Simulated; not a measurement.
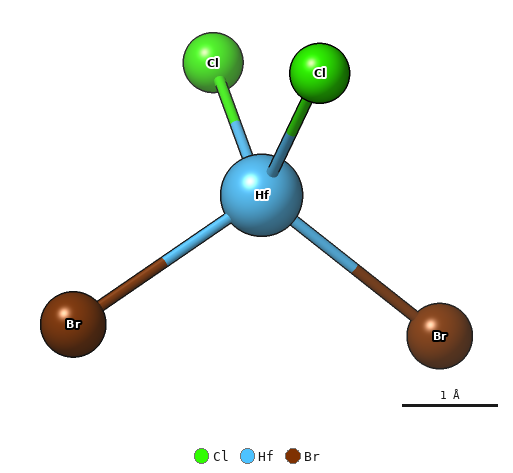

Figure 1. The starting structure (ball-and-stick view, seen at a tilt). Sticks mark near contacts. Bond lengths as drawn: Br–Hf 2.47 Å and Cl–Hf 2.31 Å.

Molecular dynamics of HfBr2Cl2

The run: molecular dynamics of HfBr2Cl2. Method and program: RKS revPBE-d3bjatm/def2-SVP.

The geometry comes from this level: PBE0-D4/def2-TZVP.

### Log
```
Functional definition: revPBE
  name "revPBE"
  cite "Zhang & Yang, Phys. Rev. Lett. 80, 890 (1998) doi:10.1103/PhysRevLett.80.890"
  cite "Perdew, Burke & Ernzerhof, Phys. Rev. Lett. 77, 3865 (1996) doi:10.1103/PhysRevLett.77.3865"
  parameter kappa = 1.245
  parameter beta = 0.06672455060314922
  exchange = pbe_x(kappa = kappa, mu = beta*pi^2/3)
  correlation = pbe_c(beta = beta)
1394 factors; their error is unknown
mean field evaluation 1: about -166412.7052 eV, gradient 1.7e1 eV
mean field evaluation 2: about -166412.6065 eV, gradient 1.7e1 eV
mean field evaluation 4: about -166413.3196 eV, gradient 2.7e0 eV
mean field evaluation 8: about -166413.3453 eV, gradient 1.5e-2 eV
mean field evaluation 16: about -166413.1712 eV, gradient 8.2e-5 eV
mean field -166413.17116769 eV, -6115.5712415138 hartree, gradient 1.1e-5 eV, S^2 0.000000; 0 other end points of the search recorded, 0 dependent functions left out
the calculation of the forces begins
reference -166413.17125401 eV, -6115.5712446862 hartree; 58, 58 occupied and 74, 74 virtual orbitals, 1394 factors
md step     0: t =     0.00 fs  T =   560.0 K  F+E_penalty+E_count = -166413.60046523 eV  E_kin = 0.361928 eV  (29 SCF iters)
these checks for a lower state are left out or cut short: starts, cluster_reference, orbital_swaps, neighbouring_geometries, increment
1394 factors; their error is unknown
mean field -166413.17109587 eV, -6115.5712388744 hartree, gradient 8.5e-6 eV, S^2 0.000000; 0 other end points of the search recorded, 0 dependent functions left out
[... from here on the field's lines of each further geometry are left out, up to the last ...]
md step     1: t =     1.00 fs  T =   514.3 K  F+E_penalty+E_count = -166413.60055256 eV  E_kin = 0.332379 eV  (31 SCF iters)
md step     2: t =     2.00 fs  T =   444.2 K  F+E_penalty+E_count = -166413.60002954 eV  E_kin = 0.287111 eV  (31 SCF iters)
md step     3: t =     3.00 fs  T =   427.9 K  F+E_penalty+E_count = -166413.59911188 eV  E_kin = 0.276545 eV  (31 SCF iters)
md step     4: t =     4.00 fs  T =   439.6 K  F+E_penalty+E_count = -166413.59828772 eV  E_kin = 0.284113 eV  (31 SCF iters)
md step     5: t =     5.00 fs  T =   394.0 K  F+E_penalty+E_count = -166413.59742781 eV  E_kin = 0.254611 eV  (31 SCF iters)
md step     6: t =     6.00 fs  T =   412.8 K  F+E_penalty+E_count = -166413.59631121 eV  E_kin = 0.266819 eV  (31 SCF iters)
md step     7: t =     7.00 fs  T =   384.6 K  F+E_penalty+E_count = -166413.59513234 eV  E_kin = 0.248549 eV  (31 SCF iters)
md step     8: t =     8.00 fs  T =   389.9 K  F+E_penalty+E_count = -166413.59403468 eV  E_kin = 0.252017 eV  (31 SCF iters)
md step     9: t =     9.00 fs  T =   310.6 K  F+E_penalty+E_count = -166413.59308749 eV  E_kin = 0.200744 eV  (31 SCF iters)
md step    10: t =    10.00 fs  T =   345.0 K  F+E_penalty+E_count = -166413.59232227 eV  E_kin = 0.222978 eV  (31 SCF iters)
md step    11: t =    11.00 fs  T =   305.9 K  F+E_penalty+E_count = -166413.59163279 eV  E_kin = 0.197720 eV  (31 SCF iters)
md step    12: t =    12.00 fs  T =   299.3 K  F+E_penalty+E_count = -166413.59083092 eV  E_kin = 0.193439 eV  (31 SCF iters)
md step    13: t =    13.00 fs  T =   309.6 K  F+E_penalty+E_count = -166413.58999943 eV  E_kin = 0.200091 eV  (31 SCF iters)
md step    14: t =    14.00 fs  T =   319.7 K  F+E_penalty+E_count = -166413.58933370 eV  E_kin = 0.206621 eV  (31 SCF iters)
md step    15: t =    15.00 fs  T =   326.9 K  F+E_penalty+E_count = -166413.58849728 eV  E_kin = 0.211282 eV  (31 SCF iters)
md step    16: t =    16.00 fs  T =   302.2 K  F+E_penalty+E_count = -166413.58764946 eV  E_kin = 0.195292 eV  (31 SCF iters)
md step    17: t =    17.00 fs  T =   279.8 K  F+E_penalty+E_count = -166413.58687257 eV  E_kin = 0.180818 eV  (31 SCF iters)
md step    18: t =    18.00 fs  T =   288.2 K  F+E_penalty+E_count = -166413.58602730 eV  E_kin = 0.186272 eV  (49 SCF iters)
md step    19: t =    19.00 fs  T =   338.3 K  F+E_penalty+E_count = -166413.58507755 eV  E_kin = 0.218626 eV  (31 SCF iters)
the calculation of the forces begins
reference -166413.15473742 eV, -6115.5706377127 hartree; 58, 58 occupied and 74, 74 virtual orbitals, 1394 factors
1394 factors; their error is unknown
mean field evaluation 192: about -166413.1547 eV, gradient 8.3e-6 eV
mean field -166413.15465110 eV, -6115.5706345405 hartree, gradient 8.3e-6 eV, S^2 0.000000; 1 other end points of the search recorded, 0 dependent functions left out
the calculation of the forces begins
reference -166413.15473742 eV, -6115.5706377127 hartree; 58, 58 occupied and 74, 74 virtual orbitals, 1394 factors
md step    20: t =    20.00 fs  T =   323.0 K  F+E_penalty+E_count = -166413.58426385 eV  E_kin = 0.208787 eV  (49 SCF iters)
```

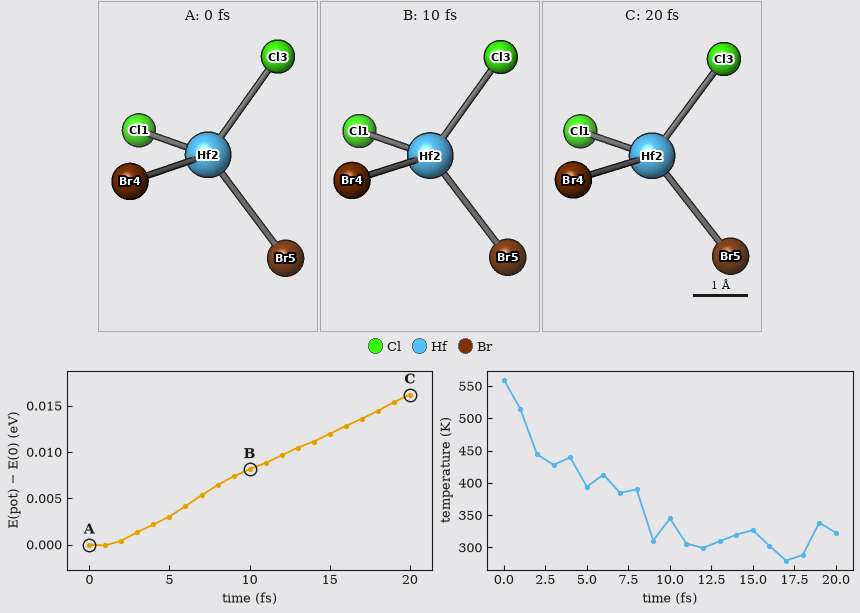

Figure 2. Frames of the molecular dynamics (ball-and-stick, seen at a tilt) above the curves, on which the letters mark them. The trajectory kept here has 21 frames over 20 fs. The temperature starts at 560 K, ranges from 280 to 560 K and averages 313 K over the second half. The potential energy ends 0.016 eV above its first value. After an unweighted best fit of the last frame on the first, the root-mean-square displacement is 0.04 Å.

```
Total energy: -166413.58435016 eV, -6115.5864256897 hartree
Atom 0 at    -0.722269    -0.301274     2.236596 Å, force     0.049931     0.021556    -0.063022 eV/Å
Atom 1 at     0.002469    -0.013497     0.017297 Å, force    -0.114482    -0.409244     0.607695 eV/Å
Atom 2 at     1.994284    -1.143405    -0.348284 Å, force     0.340551    -0.223958    -0.046240 eV/Å
Atom 3 at    -1.719053    -0.933351    -1.479305 Å, force    -0.339875    -0.126789    -0.337440 eV/Å
Atom 4 at     0.419660     2.352981    -0.415610 Å, force     0.063875     0.738435    -0.160993 eV/Å
Dipole moment:    -0.014981     0.053666    -0.069174 e Å
```

### Trajectory as extended XYZ (Å, eV, eV/Å), 21 frames, from step=0 to step=20
```
5
Properties=species:S:1:pos:R:3:forces:R:3 step=0 time_fs=0.0 energy=-166413.60046 temperature=560.0
Cl   -0.5950   -0.3295    2.2233   -0.1403  -0.0571   0.4684
Hf    0.0260   -0.0324    0.0134   -0.0877   0.0970  -0.1188
Cl    1.9781   -1.2081   -0.3922    0.4150  -0.2468  -0.0961
Br   -1.7658   -0.8749   -1.4663   -0.2311  -0.1021  -0.1930
Br    0.4067    2.3712   -0.4196    0.0441   0.3090  -0.0605
5
Properties=species:S:1:pos:R:3:forces:R:3 step=1 time_fs=1.0 energy=-166413.60055 temperature=514.3
Cl   -0.6032   -0.3266    2.2230   -0.1310  -0.0511   0.4358
Hf    0.0249   -0.0308    0.0128   -0.0289   0.0386  -0.0551
Cl    1.9801   -1.2080   -0.3892    0.3769  -0.2235  -0.0867
Br   -1.7613   -0.8777   -1.4655   -0.2649  -0.1149  -0.2239
Br    0.4071    2.3694   -0.4205    0.0479   0.3509  -0.0701
5
Properties=species:S:1:pos:R:3:forces:R:3 step=2 time_fs=2.0 energy=-166413.60003 temperature=444.2
Cl   -0.6110   -0.3239    2.2223   -0.1242  -0.0464   0.4135
Hf    0.0237   -0.0292    0.0123    0.0193  -0.0170  -0.0071
Cl    1.9821   -1.2070   -0.3862    0.3448  -0.2043  -0.0786
Br   -1.7574   -0.8807   -1.4649   -0.2914  -0.1247  -0.2487
Br    0.4077    2.3676   -0.4216    0.0515   0.3923  -0.0792
5
Properties=species:S:1:pos:R:3:forces:R:3 step=3 time_fs=3.0 energy=-166413.59911 temperature=427.9
Cl   -0.6185   -0.3210    2.2213   -0.1200  -0.0436   0.4014
Hf    0.0226   -0.0278    0.0119    0.0661  -0.0639   0.0280
Cl    1.9839   -1.2060   -0.3838    0.3155  -0.1868  -0.0706
Br   -1.7537   -0.8836   -1.4646   -0.3160  -0.1338  -0.2716
Br    0.4082    2.3661   -0.4226    0.0545   0.4281  -0.0872
5
Properties=species:S:1:pos:R:3:forces:R:3 step=4 time_fs=4.0 energy=-166413.59829 temperature=439.6
Cl   -0.6259   -0.3178    2.2208   -0.1135  -0.0400   0.3819
Hf    0.0215   -0.0262    0.0118    0.1066  -0.1114   0.0671
Cl    1.9853   -1.2055   -0.3816    0.2868  -0.1692  -0.0625
Br   -1.7498   -0.8867   -1.4644   -0.3373  -0.1411  -0.2913
Br    0.4088    2.3648   -0.4233    0.0574   0.4618  -0.0951
5
Properties=species:S:1:pos:R:3:forces:R:3 step=5 time_fs=5.0 energy=-166413.59743 temperature=394.0
Cl   -0.6331   -0.3147    2.2210   -0.1045  -0.0354   0.3529
Hf    0.0207   -0.0247    0.0116    0.1355  -0.1571   0.1154
Cl    1.9864   -1.2050   -0.3790    0.2641  -0.1549  -0.0560
Br   -1.7459   -0.8898   -1.4646   -0.3558  -0.1474  -0.3090
Br    0.4096    2.3636   -0.4236    0.0607   0.4948  -0.1033
5
Properties=species:S:1:pos:R:3:forces:R:3 step=6 time_fs=6.0 energy=-166413.59631 temperature=412.8
Cl   -0.6401   -0.3122    2.2213   -0.0951  -0.0307   0.3231
Hf    0.0197   -0.0234    0.0113    0.1604  -0.1978   0.1659
Cl    1.9876   -1.2040   -0.3762    0.2456  -0.1435  -0.0508
Br   -1.7419   -0.8929   -1.4650   -0.3746  -0.1543  -0.3272
Br    0.4102    2.3624   -0.4240    0.0636   0.5262  -0.1109
5
Properties=species:S:1:pos:R:3:forces:R:3 step=7 time_fs=7.0 energy=-166413.59513 temperature=384.6
Cl   -0.6473   -0.3103    2.2216   -0.0840  -0.0253   0.2891
Hf    0.0187   -0.0221    0.0110    0.1772  -0.2370   0.2189
Cl    1.9888   -1.2021   -0.3738    0.2308  -0.1348  -0.0464
Br   -1.7383   -0.8961   -1.4655   -0.3903  -0.1599  -0.3434
Br    0.4110    2.3612   -0.4244    0.0662   0.5570  -0.1183
5
Properties=species:S:1:pos:R:3:forces:R:3 step=8 time_fs=8.0 energy=-166413.59403 temperature=389.9
Cl   -0.6546   -0.3089    2.2222   -0.0712  -0.0192   0.2508
Hf    0.0177   -0.0207    0.0108    0.1878  -0.2754   0.2732
Cl    1.9897   -1.2002   -0.3716    0.2175  -0.1268  -0.0422
Br   -1.7348   -0.8993   -1.4663   -0.4025  -0.1638  -0.3567
Br    0.4120    2.3603   -0.4247    0.0684   0.5851  -0.1250
5
Properties=species:S:1:pos:R:3:forces:R:3 step=9 time_fs=9.0 energy=-166413.59309 temperature=310.6
Cl   -0.6615   -0.3076    2.2233   -0.0577  -0.0131   0.2099
Hf    0.0165   -0.0196    0.0106    0.1934  -0.3078   0.3271
Cl    1.9901   -1.1985   -0.3697    0.2066  -0.1203  -0.0385
Br   -1.7317   -0.9026   -1.4672   -0.4124  -0.1667  -0.3677
Br    0.4127    2.3594   -0.4250    0.0700   0.6078  -0.1308
5
Properties=species:S:1:pos:R:3:forces:R:3 step=10 time_fs=10.0 energy=-166413.59232 temperature=345.0
Cl   -0.6683   -0.3065    2.2247   -0.0432  -0.0068   0.1669
Hf    0.0150   -0.0186    0.0106    0.1933  -0.3456   0.3770
Cl    1.9906   -1.1965   -0.3679    0.1934  -0.1126  -0.0345
Br   -1.7296   -0.9060   -1.4681   -0.4151  -0.1661  -0.3727
Br    0.4132    2.3585   -0.4247    0.0717   0.6311  -0.1367
5
Properties=species:S:1:pos:R:3:forces:R:3 step=11 time_fs=11.0 energy=-166413.59163 temperature=305.9
Cl   -0.6752   -0.3055    2.2259   -0.0299  -0.0011   0.1295
Hf    0.0137   -0.0174    0.0109    0.1876  -0.3916   0.4137
Cl    1.9917   -1.1939   -0.3662    0.1778  -0.1040  -0.0298
Br   -1.7282   -0.9090   -1.4693   -0.4091  -0.1611  -0.3707
Br    0.4142    2.3574   -0.4237    0.0737   0.6579  -0.1427
5
Properties=species:S:1:pos:R:3:forces:R:3 step=12 time_fs=12.0 energy=-166413.59083 temperature=299.3
Cl   -0.6820   -0.3049    2.2265   -0.0201   0.0027   0.1057
Hf    0.0126   -0.0165    0.0114    0.1769  -0.4304   0.4348
Cl    1.9930   -1.1904   -0.3645    0.1686  -0.1002  -0.0260
Br   -1.7268   -0.9115   -1.4707   -0.4008  -0.1557  -0.3667
Br    0.4153    2.3562   -0.4227    0.0755   0.6836  -0.1478
5
Properties=species:S:1:pos:R:3:forces:R:3 step=13 time_fs=13.0 energy=-166413.59000 temperature=309.6
Cl   -0.6887   -0.3042    2.2272   -0.0105   0.0060   0.0834
Hf    0.0116   -0.0158    0.0121    0.1580  -0.4538   0.4570
Cl    1.9942   -1.1861   -0.3625    0.1703  -0.1037  -0.0244
Br   -1.7253   -0.9139   -1.4718   -0.3941  -0.1518  -0.3643
Br    0.4163    2.3551   -0.4220    0.0763   0.7032  -0.1517
5
Properties=species:S:1:pos:R:3:forces:R:3 step=14 time_fs=14.0 energy=-166413.58933 temperature=319.7
Cl   -0.6952   -0.3034    2.2283    0.0011   0.0097   0.0554
Hf    0.0108   -0.0152    0.0128    0.1195  -0.4646   0.4844
Cl    1.9948   -1.1809   -0.3601    0.1865  -0.1157  -0.0258
Br   -1.7241   -0.9163   -1.4733   -0.3838  -0.1468  -0.3592
Br    0.4169    2.3544   -0.4214    0.0766   0.7175  -0.1547
5
Properties=species:S:1:pos:R:3:forces:R:3 step=15 time_fs=15.0 energy=-166413.58850 temperature=326.9
Cl   -0.7016   -0.3028    2.2292    0.0116   0.0126   0.0319
Hf    0.0100   -0.0147    0.0136    0.0669  -0.4760   0.5049
Cl    1.9949   -1.1755   -0.3575    0.2120  -0.1327  -0.0288
Br   -1.7230   -0.9188   -1.4750   -0.3685  -0.1393  -0.3497
Br    0.4171    2.3536   -0.4203    0.0780   0.7355  -0.1583
5
Properties=species:S:1:pos:R:3:forces:R:3 step=16 time_fs=16.0 energy=-166413.58765 temperature=302.2
Cl   -0.7074   -0.3022    2.2305    0.0215   0.0152   0.0088
Hf    0.0089   -0.0143    0.0145    0.0178  -0.4806   0.5259
Cl    1.9946   -1.1701   -0.3549    0.2378  -0.1501  -0.0320
Br   -1.7222   -0.9213   -1.4765   -0.3555  -0.1329  -0.3416
Br    0.4174    2.3529   -0.4190    0.0783   0.7483  -0.1611
5
Properties=species:S:1:pos:R:3:forces:R:3 step=17 time_fs=17.0 energy=-166413.58687 temperature=279.8
Cl   -0.7117   -0.3015    2.2323    0.0302   0.0171  -0.0139
Hf    0.0074   -0.0140    0.0153   -0.0218  -0.4670   0.5508
Cl    1.9941   -1.1642   -0.3528    0.2654  -0.1692  -0.0358
Br   -1.7213   -0.9239   -1.4775   -0.3499  -0.1303  -0.3391
Br    0.4180    2.3528   -0.4177    0.0761   0.7493  -0.1620
5
Properties=species:S:1:pos:R:3:forces:R:3 step=18 time_fs=18.0 energy=-166413.58603 temperature=288.2
Cl   -0.7151   -0.3011    2.2340    0.0372   0.0185  -0.0319
Hf    0.0060   -0.0139    0.0161   -0.0585  -0.4462   0.5721
Cl    1.9939   -1.1576   -0.3511    0.2947  -0.1898  -0.0401
Br   -1.7205   -0.9267   -1.4782   -0.3461  -0.1289  -0.3381
Br    0.4188    2.3528   -0.4165    0.0726   0.7464  -0.1620
5
Properties=species:S:1:pos:R:3:forces:R:3 step=19 time_fs=19.0 energy=-166413.58508 temperature=338.3
Cl   -0.7185   -0.3011    2.2354    0.0440   0.0201  -0.0488
Hf    0.0043   -0.0137    0.0167   -0.0918  -0.4274   0.5918
Cl    1.9939   -1.1505   -0.3495    0.3214  -0.2090  -0.0440
Br   -1.7198   -0.9300   -1.4787   -0.3422  -0.1275  -0.3372
Br    0.4194    2.3528   -0.4159    0.0687   0.7437  -0.1618
5
Properties=species:S:1:pos:R:3:forces:R:3 step=20 time_fs=20.0 energy=-166413.58426 temperature=323.0
Cl   -0.7223   -0.3013    2.2366    0.0499   0.0216  -0.0630
Hf    0.0025   -0.0135    0.0173   -0.1145  -0.4092   0.6077
Cl    1.9943   -1.1434   -0.3483    0.3406  -0.2240  -0.0462
Br   -1.7191   -0.9334   -1.4793   -0.3399  -0.1268  -0.3374
Br    0.4197    2.3530   -0.4156    0.0639   0.7384  -0.1610
```

This output came from the following input.

### Input
```yaml
crystal:
  periodic: [false, false, false]
  atoms:
    - {symbol: Cl, position_ang: [-0.594993, -0.329480, 2.223266]}
    - {symbol: Hf, position_ang: [0.025972, -0.032432, 0.013395]}
    - {symbol: Cl, position_ang: [1.978056, -1.208126, -0.392162]}
    - {symbol: Br, position_ang: [-1.765819, -0.874861, -1.466346]}
    - {symbol: Br, position_ang: [0.406684, 2.371200, -0.419553]}
basis:
  gaussian: {orbitals: def2-SVP}
hamiltonian: {xc: {name: revPBE}, dispersion: d3bjatm}
md: {timestep: 1 fs, n_steps: 20, ensemble: nvt_langevin, temperature: 700, initial_velocities: maxwell_boltzmann, friction: 0.01, seed: 462}
```

Launched with:
```bash
dft run in.yaml --threads 4 --pin off --events-out ev --progress --plain --max-ram 11315MiB
```

### Summary

| quantity | value |
| --- | --- |
| outcome | finished |
| mean temperature over the second half | 313 K |
| trajectory | 20 steps, 20 fs |
| ensemble | nvt_langevin |
| temperature in the input | 700 K |
| time step | 1 fs |
| potential energy (last step) | −166413.5844 eV |
| mean-field energy (last step) | −166413.1547 eV |
| dispersion energy (last step) | −0.4296 eV |
| SCF solution under orbital rotations (last step) | stable |
| largest force (length of the vector) (last step) | 0.758 eV/Å |
| dipole moment (last step) | 0.43 D |
| hardware | 4 threads of Arm Neoverse V1, 23 GiB of memory available, shared host |
| wall time | 48 s (CPU time 3 min) |
| peak memory | 0.46 GiB |

So short a trajectory is not equilibrated. The logged temperature at the start can lie below the typed one, since it is counted over all degrees of freedom. The mean temperature stays far from the 700 K of the thermostat over the second half: the run isn't equilibrated.
